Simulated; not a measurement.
# Optical response of a layer of GeBr2 (model structure), part 2 of 2

Aim: how much light one layer of GeBr2 (model structure) absorbs, and at which energies. The cell was made here by substitution or stacking, whether or not such a phase is known.

DFT, PBE, plane-wave PAW, default files, scalar-relativistic, independent-particle optical response without local fields.

So far: Starting point; Relaxation.

## 3. Ground state and bands

The self-consistent density comes first; it also tells whether there is a gap, which decides the occupations and the need for a Drude term.

This step: DFT, PBE, plane-wave PAW, default files, scalar-relativistic, ground state.

The cell differs from the one that the last finished run ended in (c 30.007 → 18.210 Å).

Input file input.yaml:

```yaml
crystal:
  lattice:
    - [4.0677888215, 3.1e-09, 0.0]
    - [-2.0338944134, 3.5228084551, 0.0]
    - [0.0, 0.0, 18.21]
  atoms:
    - { symbol: Br, position: [0.0, 0.0, 0.5882480011] }
    - { symbol: Br, position: [0.6666666667, 0.3333333333, 0.4117519989] }
    - { symbol: Ge, position: [0.3333333333, 0.6666666667, 0.5] }
kpoints:
  mp_grid: { grid: [8, 8, 1] }
  band_path:
    path:
      - [0.0, 0.0, 0.0]
      - [0.5, 0.0, 0.0]
      - [0.33333333, 0.33333333, 0.0]
      - [0.0, 0.0, 0.0]
    npoints: 20
scf:
  occupations: { method: fermi_dirac, width: 0.05 }
  n_extra_bands: 7
hamiltonian:
  xc: pbe
  pseudopotentials: { kind: paw }
output:
  forces: true
  stress: true
  populations: true
  write_bands: true
  write_density: true
  write_potential: true
  elf: true
  volumetric_format: npy
```

Launch:

```bash
> dft run input.yaml --threads 4 --pin off --max-ram 8192MiB --backend cpu --events-out ev --progress --plain --runs-dir out
```

Numbers of over 12 decimals in the logs are rounded to 6 here.

The log of the run:

```text
[...]
Crystal: 3 atoms, lattice volume = 260.950 Å³
Basis set: ecut = 420 eV, 5125 PW (Γ), exchange–correlation on 60×60×250 points (8 copies of the dense FFT grid, shifted against one another)
Bands: 21, of which v1, the nominal top of the filled ones, is band 14 counted from 1 (13 counted from 0)
Symmetry: 12 space group operations
[...]
k-points: 10 of 64
[...]
SCF iter   1: F=—  HF=-9863.087557 eV  |F-HF|=—  |Δ(HF+E_count)|=         —  Δρ=7.20e-4  dr2=2.19e-3  ethr=1.77e-3  ⟨swp⟩=8.7  Hψ=1266  notcnv=0
[...]
SCF iter   6: F=-9863.088518 eV  HF=-9863.088518 eV  |F-HF|=3.99e-7  |Δ(HF+E_count)|=   3.13e-7  Δρ=4.76e-6  dr2=4.13e-8  ethr=3.57e-10  ⟨swp⟩=17.5  Hψ=1807  notcnv=0
SCF 1 converged in 6 iterations: F = -9863.088518 eV  dr2 = 4.13e-8
[...]
NSCF: frozen V_eff on 61 k-points
WARN: The input density's exchange-correlation potential varies sharply where the density is thin. Do not read a vacuum level from v_tot or v_xc, or from such a field of the output density. On a cell that repeats whose density bears no net charge and no dipole along the vacuum's axis use v_es (v_loc + v_h of the components); under efield.dipole_correction with no amplitude use v_es + v_field, which holds any external [...]
SCF converged after 6 iterations
Free energy (F): -9863.088518 eV
[...]
Internal energy: -9863.088518 eV  (E = F + TS)
E sigma→0 (E₀):  -9863.088518 eV
Fermi energy:    -1.990851 eV
[...]
--- Forces (eV/Å), atoms counted from 1 ---
  atom   1  Br    -0.00000000     0.00000000    -0.00129514
  atom   2  Br     0.00000000     0.00000000     0.00129514
  atom   3  Ge     0.00000000     0.00000000     0.00000000
  max |Σ_I F_I| component: 1.85e-17 eV/Å
--- Stress (GPa, compression-positive) ---
        0.001129       0.000000       0.000000
        0.000000       0.001129       0.000000
        0.000000       0.000000      -0.002611
  P = ⅓ Tr σ = -0.0001 GPa (-0.001 kbar)
--- Band table (eV; the first three rows and the last of 10) ---
  k-point 0: bands = [... 10 lower, -4.5587, -4.4215, -4.4215, -3.7423, -0.8810, 0.3229, 0.3229, 2.8104, ... 3 higher]
  k-point 1: bands = [... 10 lower, -4.7834, -4.6858, -4.3364, -3.3557, -0.4245, 0.2782, 0.4858, 3.0806, ... 3 higher]
  k-point 2: bands = [... 10 lower, -5.2116, -4.6378, -4.3702, -3.3319, -0.1163, 0.8069, 0.9067, 3.4703, ... 3 higher]
  k-point 9: bands = [... 10 lower, -5.9743, -4.7473, -4.6228, -3.3178, 0.9202, 0.9408, 1.4446, 4.5413, ... 3 higher]
--- Löwdin populations: 3 sites ---
  site symbol       q [e]
     0     Br      7.1388
     1     Br      7.1388
     2     Ge     13.6439
  spilling = 0.002802 (of n_electrons = 28.000000)
```

Elapsed: 2.1 s, on 4 threads of Intel Xeon Platinum 8375C at 2.90GHz (Ice Lake), shared host; peak memory 0.62 GiB.

This step gave:

- free energy: -9863.0885 eV
- Fermi energy: -1.991 eV
- gap by band count: 2.336 eV
- electrons: 28
- symmetry operations: 12
- gap on the k-mesh: 2.336 eV
- gap on the path: 2.335 eV
- least direct gap on the path: 2.847 eV

There is a gap, 2.33 eV on the path, so no carriers' term is needed.

Electronic bands along the path, in eV, zero at the Fermi level; v1 is the highest filled band, c1 the lowest empty one:

```tsv
point	v4	v3	v2	v1	c1	c2	c3	c4
Γ	-2.57	-2.43	-2.43	-1.75	1.11	2.31	2.31	4.80
M	-3.60	-2.63	-2.51	-1.88	2.12	3.09	3.38	5.27
K	-4.13	-2.69	-2.69	-1.29	2.96	2.96	3.48	7.02
Γ	-2.57	-2.43	-2.43	-1.75	1.11	2.31	2.31	4.80
```

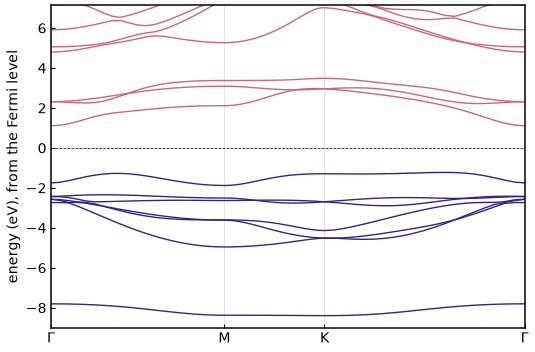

Electronic bands along the path; lines of filled and empty bands in two colours.

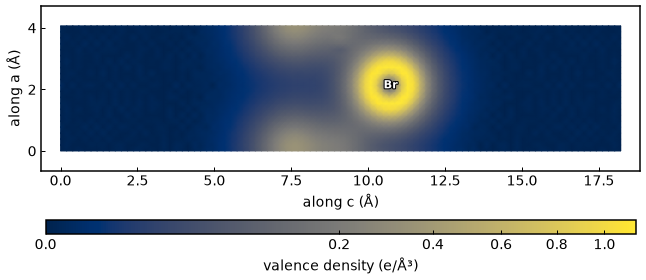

Valence density in the ca plane at fractional y = 0.000, with atoms of Br within 0.2 Å of it. It is the smooth field of the valence electrons, not physical close to the nuclei. The map starts off the cell's origin, so that atoms lie inside it. The colour scale is stretched toward low values.

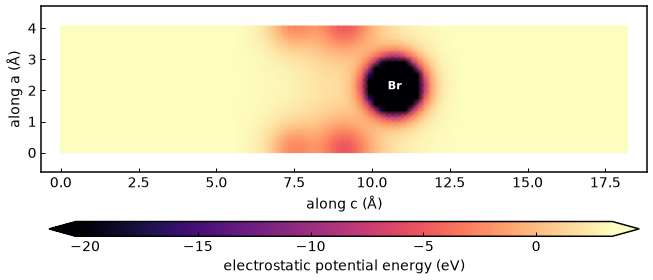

Electrostatic potential energy in the ca plane at fractional y = 0.000, with atoms of Br within 0.2 Å of it. With pseudopotentials it is smooth inside the atoms' cores, unlike the true potential. The map starts off the cell's origin, so that atoms lie inside it.

## 4. Spectrum

With the density converged, the vertical transitions are summed over the zone.

This step: DFT, PBE, plane-wave PAW, default files, scalar-relativistic, independent-particle optical response without local fields.

input.yaml, the sections that differ from step 3:

```yaml
kpoints:
  mp_grid: { grid: [8, 8, 1] }
scf:
  occupations: { method: fixed }
output:
  optics:
    e_range: [0, 15]
    de: 0.05
    sigma: 0.1
    nscf_kmesh: { grid: [15, 15, 1] }
    bands: { spectra_wanted_up_to: 15 }
# crystal, hamiltonian: as in step 3
```

The log of the run:

```text
[...]
Crystal: 3 atoms, lattice volume = 260.950 Å³
Basis set: ecut = 420 eV, 5125 PW (Γ)
Bands: 18, of which v1, the nominal top of the filled ones, is band 14 counted from 1 (13 counted from 0)
Symmetry: 12 space group operations
[...]
k-points: 10 of 64
[...]
SCF iter   1: F=—  HF=-9863.087720 eV  |F-HF|=—  |Δ(HF+E_count)|=         —  Δρ=6.98e-4  dr2=2.01e-3  ethr=1.77e-3  ⟨swp⟩=6.0  Hψ=852  notcnv=0  defer=14
[...]
SCF iter   9: F=-9863.088808 eV  HF=-9863.088808 eV  |F-HF|=9.09e-12  |Δ(HF+E_count)|=  2.00e-11  Δρ=1.54e-8  dr2=5.74e-13  ethr=1.00e-12  ⟨swp⟩=7.4  Hψ=723  notcnv=0
SCF 1 converged in 9 iterations: F = -9863.088808 eV  dr2 = 5.74e-13
[...]
output.optics: what the bands over the 62 summed would add to eps1, eps2 and the energy-loss function is held between a lower and an upper bound (8 Lanczos steps). eps1, eps2 and their loss function (loss_summed_bands) are given on every row as the summed bands alone make them. Along an axis, on a row where the two bounds hold the loss function to about 1 % of the greater of itself and 0.5 % of |1/eps|, its cell (loss_completed) is given, with the completed eps1 and eps2 that it is formed of (a cell that is left empty reads nan in the table and null in the record). The two bounds hold it so along every axis on all 301 rows up to 15.000 eV. [rest of the remark cut]
SCF converged after 9 iterations
Free energy (F): -9863.088808 eV
[...]
Internal energy: -9863.088808 eV  (E = F + TS)
E sigma→0 (E₀):  -9863.088808 eV
Fermi energy:    -3.217374 eV
[...]
--- Band table (eV; the first three rows and the last of 10) ---
  k-point 0: bands = [... 10 lower, -4.5587, -4.4216, -4.4216, -3.7423, -0.8810, 0.3229, 0.3229, 2.7962]
  k-point 1: bands = [... 10 lower, -4.7834, -4.6859, -4.3364, -3.3557, -0.4245, 0.2782, 0.4858, 3.0637]
  k-point 2: bands = [... 10 lower, -5.2116, -4.6379, -4.3702, -3.3320, -0.1163, 0.8069, 0.9067, 3.4655]
  k-point 9: bands = [... 10 lower, -5.9743, -4.7473, -4.6229, -3.3179, 0.9201, 0.9408, 1.4446, 4.5413]
```

Elapsed: 14 s, on 4 threads; peak memory 1.4 GiB; 54 s of CPU time.

Read-outs, printed or worked out from the files:

- static polarisability along x: 2.958 Å
- onset (0.5 % absorbance, or the direct gap if higher): 2.917 eV
- strongest absorbance peak: 4.638 eV
- peak absorbance: 21.18 %
- least direct gap on the mesh: 2.850 eV
- bands summed: 62
- spectra valid up to: 20.72 eV
- program's estimate of the k-sum error in Im epsilon: 0.06 %
- electrons in the f-sum: 17.09

The absorbance of the free sheet, E ∥ x or y has structure finer than the step of the table below, so its rows give means over 0.5 eV, whole bins alone (the curve runs from 0 to 15 eV). Peaks (eV: height): 4.65: 21.2, 5.55: 15.4, 9.00: 14.0, 9.40: 12.3.

Table of absorbance of the free sheet, E ∥ x or y by photon energy; means over each step:

```tsv
photon energy (eV)	absorbance of the free sheet, E ∥ x or y (%)
2.5	4.6e-4
3.0	1.31
3.5	7.28
4.0	16.5
4.5	19.6
5.0	13.1
5.5	13.1
6.0	9.05
6.5	1.50
7.0	2.30
7.5	3.82
8.0	3.08
8.5	4.31
9.0	10.9
9.5	10.8
10.0	9.53
10.5	7.43
11.0	7.00
11.5	7.07
12.0	7.30
12.5	5.53
13.0	5.15
13.5	4.20
14.0	4.86
14.5	4.25
```

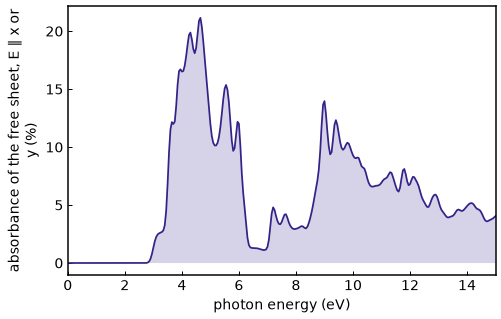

Absorbance of the free sheet, E ∥ x or y against photon energy.

The Im polarisability per area, E ∥ x or y has structure finer than the step of the table below, so its rows give means over 1 eV, whole bins alone (the curve runs from 0 to 15 eV). Peaks (eV: height): 4.3: 9.21, 4.7: 9.23, 5.5: 5.18, 9.0: 2.85.

Table of Im polarisability per area, E ∥ x or y by photon energy; means over each step:

```tsv
photon energy (eV)	Im polarisability per area, E ∥ x or y (Å)
2	0
3	0.776
4	7.41
5	5.65
6	2.58
7	0.544
8	0.679
9	1.88
10	1.63
11	1.08
12	0.965
13	0.616
14	0.554
```

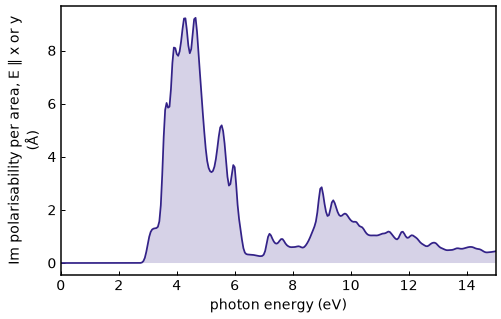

Im polarisability per area, E ∥ x or y against photon energy.

The Re polarisability per area, E ∥ x or y by photon energy:

```tsv
photon energy (eV)	Re polarisability per area, E ∥ x or y (Å)
0	2.96
1	3.10
2	3.66
3	6.14
4	4.53
5	-3.02
6	-3.34
7	-0.387
8	-0.0631
9	0.202
10	-0.826
11	-0.608
12	-0.729
13	-0.852
14	-0.555
15	-0.538
```

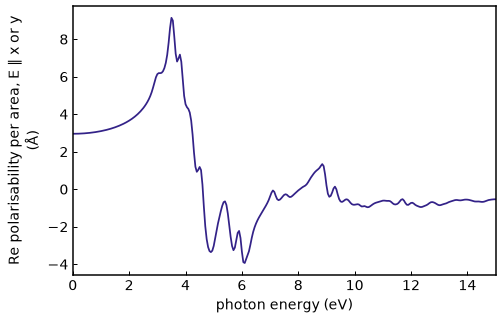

Re polarisability per area, E ∥ x or y against photon energy.

## 5. Static response with local fields

A static field by perturbation theory: the induced potential is included, and the Born charges come with it.

This step: DFT, PBE, plane-wave PAW, default files, scalar-relativistic, static field response by perturbation theory with local fields.

input.yaml, the sections that differ from step 4:

```yaml
crystal:
  lattice:
    - [4.0677888215, 3.1e-09, 0.0]
    - [-2.0338944134, 3.5228084551, 0.0]
    - [0.0, 0.0, 18.21]
  atoms:
    - { symbol: Br, position: [0.0, 0.0, 0.5882480011] }
    - { symbol: Br, position: [0.6666666667, 0.3333333333, 0.4117519989] }
    - { symbol: Ge, position: [0.3333333333, 0.6666666667, 0.5] }
  periodic: [true, true, false]
dielectric: {}
# kpoints, scf, hamiltonian: as in step 4
# output: removed
```

The log of the run:

```text
[...]
Warning: crystal.symmetry: narrowed to the stabiliser of the run's FFT grids — unitary ops 12 → 6. A dielectric: run reduces its k-points by its symmetry operations and, unless it solves one direction alone, fills in the field directions that it does not solve by them, which is exact only for operations that map its FFT grids onto themselves: under any other, a row that it fills in would bear another direction's share of the grids' error, or an atom's Born charges a like atom's. Excluded: 6 operations. The run can therefore solve more perturbations, solve them on more k-points, or both, and cost more. [rest of the remark cut]
[...]
Crystal: 3 atoms, lattice volume = 433.168 Å³
Basis set: ecut = 420 eV, 8441 PW (Γ), exchange–correlation on 60×60×432 points (8 copies of the dense FFT grid, shifted against one another)
Bands: 18, of which v1, the nominal top of the filled ones, is band 14 counted from 1 (13 counted from 0)
Symmetry: 12 space group operations
k-points: 21 of 64 (irreducible under 2 space group operations, time reversal used)
[...]
SCF iter   1: F=—  HF=-9863.087964 eV  |F-HF|=—  |Δ(HF+E_count)|=         —  Δρ=5.26e-4  dr2=1.96e-3  ethr=1.77e-3  ⟨swp⟩=7.3  Hψ=2049  notcnv=0  defer=36
[...]
SCF iter  10: F=-9863.088511 eV  HF=-9863.088511 eV  |F-HF|=1.09e-11  |Δ(HF+E_count)|=  4.00e-11  Δρ=4.93e-8  dr2=6.09e-12  ethr=1.00e-12  ⟨swp⟩=15.3  Hψ=2152  notcnv=0
SCF 1 converged in 10 iterations: F = -9863.088511 eV  dr2 = 6.09e-12
[...]
DFPT response loops at Γ: preconditioner auto → none (the input reference at scf.mixing.eps_inf says where Resta's filter doesn't serve); β = 0.50; Broyden in place of MSR1
── the response to a field inside a basis, on 8×8×1 k-points: an SCF that follows is theirs, and a resumed run solves both again ──
Bands: 15, of which v1, the nominal top of the filled ones, is band 14 counted from 1 (13 counted from 0)
k-points: 20 of 64 (irreducible under 2 space group operations, time reversal used)
[...]
Eigensolver: Dense (20 Hₖ)
SCF iter   1: F=—  HF=-9863.084368 eV  |F-HF|=—  |Δ(HF+E_count)|=         —  Δρ=3.44e-5  dr2=1.51e-6  ethr=1.00e-1
[...]
SCF iter   4: F=-9863.084370 eV  HF=-9863.084370 eV  |F-HF|=5.05e-8  |Δ(HF+E_count)|=   9.53e-9  Δρ=1.91e-6  dr2=6.13e-8  ethr=3.41e-10
SCF 1 converged in 4 iterations: F = -9863.084370 eV  dr2 = 6.13e-8
[...]
SCF converged after 10 iterations
Free energy (F): -9863.088511 eV
[...]
Internal energy: -9863.088511 eV  (E = F + TS)
E sigma→0 (E₀):  -9863.088511 eV
Fermi energy:    -6.594641 eV
[...]
--- Band table (eV; the first three rows and the last of 21) ---
  k-point 0: bands = [... 10 lower, -7.9360, -7.7989, -7.7989, -7.1196, -4.2583, -3.0543, -3.0543, -0.5376]
  k-point 1: bands = [... 10 lower, -8.1607, -8.0631, -7.7137, -6.7330, -3.8018, -3.0991, -2.8915, -0.2789]
  k-point 2: bands = [... 10 lower, -8.5889, -8.0152, -7.7475, -6.7093, -3.4936, -2.5704, -2.4706, 0.0719]
  k-point 20: bands = [... 10 lower, -9.0487, -8.2502, -7.8905, -6.6670, -2.6649, -2.3924, -2.0761, 1.2057]
--- Dielectric response (ions clamped): 3 representative field directions + reference, inside a basis on a mesh of 64 k-points (Σ response iterations 15) ---
  ε∞ (high-frequency dielectric tensor):
        2.111664     0.000000     0.000000
        0.000000     2.111664     0.000000
        0.000000     0.000000     1.159963
  α∞ (the layer's polarisability for a field applied outside it; Å, Gaussian; ε∞ is over the cell's 30.228 Å):
        2.674070     0.000000     0.000000
        0.000000     2.674070     0.000000
        0.000000     0.000000     0.384785
  Born effective charges Z* (e; rows j = field, columns β = displacement):
    site 0:
        -2.15368   -0.00000   -0.00000
        -0.00000   -2.15368   -0.00000
        -0.00000   -0.00000   -0.19452
    site 1:
        -2.15368   -0.00000   -0.00000
        -0.00000   -2.15368   -0.00000
        -0.00000   -0.00000   -0.19452
    site 2:
         4.30736    0.00000    0.00000
         0.00000    4.30736    0.00000
         0.00000    0.00000    0.38904
  Z* charge neutrality: 2.066e-3 e pre-enforcement
  solved inside a basis spanned on kpoints, on 8×8×1 k-points, its susceptibility summed on 12×12×1: ε∞ is read to err by 5.7e-3, Z* by 1.9e-2 e (field_mesh: kpoints solves on kpoints); Z* is corrected for what the basis lacks
```

Run time: 28 s. Hardware: 4 threads; peak memory 1.4 GiB.

Numbers from this step:

| Property | Result |
| --- | --- |
| static polarisability along x | 2.674 Å |

Polarisability per area with local fields (Å):

```
2.67 0.00 0.00
0.00 2.67 0.00
0.00 0.00 0.38
```

Diagonal elements. Born, by row:

```tsv
atom	Z*xx (e)	Z*yy (e)	Z*zz (e)
Br1	-2.154	-2.154	-0.195
Br2	-2.154	-2.154	-0.195
Ge3	4.307	4.307	0.389
```

The principal values of the polarisability per area with local fields are 0.38, 2.67 and 2.67 Å.

## 6. Summary of results

```yaml
gap_on_the_path: 2.33 eV
least_direct_gap_on_the_path: 2.85 eV
static_polarisability_along_x: 2.96 Å
onset_0p5_absorbance_or_the_direct_gap_if_higher: 2.92 eV
strongest_absorbance_peak: 4.64 eV
peak_absorbance: 21.2 %
static_polarisability_along_x_static_response_with_local_fields: 2.67 Å
```

In words: At this level (PBE, independent particles) the GeBr2 sheet has a static in-plane polarisability of 2.96 Å (2.67 Å with local fields) and absorbs 0.0 % of green light at normal incidence. The gap is indirect (2.33 eV), so absorption without phonons can begin only at the direct gap of 2.85 eV. In the base run the highest peak of the absorbance is 21.2 % of normally incident light, at 4.64 eV (E ∥ x, up to 15 eV). With local fields and the functional's kernel the static response is 2.67 against 2.96 for independent particles (-10 %). In the base spectrum excitons and phonon-assisted transitions are missing, and so are local fields; PBE gaps are as a rule too small, which pulls the onset down and the polarisability up. In the base run ε includes the program's bounded estimate of what the bands above those summed add. In the base run the cell is 18.2 Å high, and the in-plane polarisability is (ε − 1) times that height over 4π; a run in another cell uses its own height.

[Logs are printed without paths, hosts, clocks, repeated set-up lines and the standing remarks that a program may print on its own settings, such as how far it seeks lower states.]

[Hosts, paths, dates, database ids (printed as entryN), source tags and the programs' standing remarks are cut or masked in the printed files.]
